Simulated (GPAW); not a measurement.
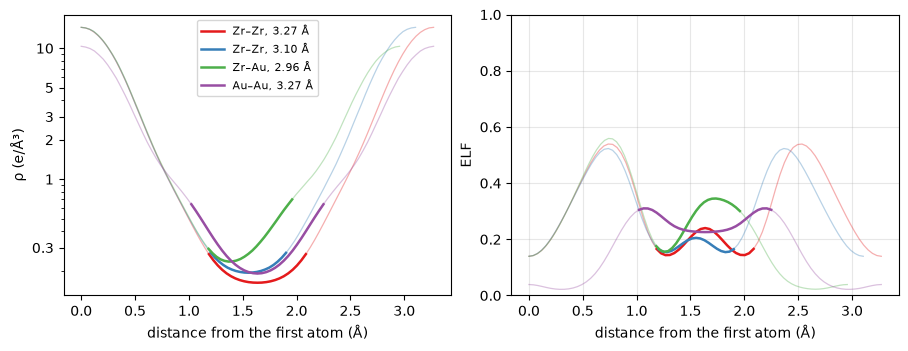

Figure. Zr2Au. Valence electron density and electron localisation function along straight lines between neighbouring atoms. Thin, pale parts lie inside the atomic spheres.

Space group I4/mmm; computed pressure about 5 GPa in this cell.

Level of theory: Kohn-Sham DFT of a periodic cell, PBE, GPAW PAW data sets (gpaw-data 1.2.1) in GPAW.

The density is the valence pseudo-density of a PAW calculation; it isn't the true density close to the nuclei.

Input

```
from ase import Atoms
from ase.dft.bandgap import bandgap
from ase.io import write
from ase.units import Bohr, GPa
from gpaw import GPAW, PW
from gpaw.elf import elf_from_dft_calculation

atoms = Atoms(['Au', 'Zr', 'Zr'],
              cell=[[-1.636, 1.636, 5.75],
                    [1.636, -1.636, 5.75],
                    [1.636, 1.636, -5.75]],
              scaled_positions=[[0.0, 0.0, 0.0],
                                [0.66, 0.66, 0.0],
                                [0.34, 0.34, 0.0]],
              pbc=True)

calc = GPAW(mode=PW(600),
            xc='PBE',
            kpts={'size': (11, 11, 11), 'gamma': True},
            occupations={'name': 'fermi-dirac', 'width': 0.05},
            nbands=34,
            convergence={'density': 1e-05, 'energy': 1e-05},
            maxiter=150,
            txt='gpaw.txt')
atoms.calc = calc
energy = atoms.get_potential_energy()
forces = atoms.get_forces()
stress = atoms.get_stress()
calc.write('gs.gpw')
write('result.traj', atoms)
print(f'Energy: {energy:.6f} eV')
print('Forces (eV/A):')
print(forces.round(4))
print('Stress (GPa):', (stress / GPa).round(3))
print('Fermi level:', round(calc.get_fermi_level(), 4), 'eV')
print(f'Gap: {bandgap(calc)[0]:.4f} eV, direct: {bandgap(calc, direct=True)[0]:.4f} eV')

# fields on the real-space grid
write('density.cube', atoms, data=calc.get_pseudo_density() * Bohr**3)
write('potential.cube', atoms, data=calc.get_electrostatic_potential())
write('elf.cube', atoms, data=elf_from_dft_calculation(calc).data)
```

Run with:

```sh
OMP_NUM_THREADS=1 python run.py
```

Below, planes, directions and counts refer to the conventional cell (a = 3.27 Å, b = 3.27 Å, c = 11.50 Å, α = 90.00°, β = 90.00°, γ = 90.00°).

### What can be read from the curves?

Zr–Zr (3.27 Å): the density is about 0.16 e/Å³ at the midpoint; the ELF is about 0.25 at the midpoint; no localised pair shows between them.
Zr–Zr (3.10 Å): ρ at the midpoint is about 0.19 e/Å³; the ELF is about 0.20 at the midpoint: no shared electron pair shows on this line.
Zr–Au (2.96 Å): the density is about 0.25 e/Å³ at the midpoint; the ELF is about 0.25 at the midpoint; no shared electron pair shows on this line.
Au–Au (3.27 Å): the density is about 0.19 e/Å³ at the midpoint; the ELF is about 0.25 at the midpoint; no shared electron pair shows on this line.

The PBE single point behind this (3 atoms in its input) took 6.2 min (wall time) on one thread of Arm Neoverse V2. The host was shared with other jobs, which can slow a run.
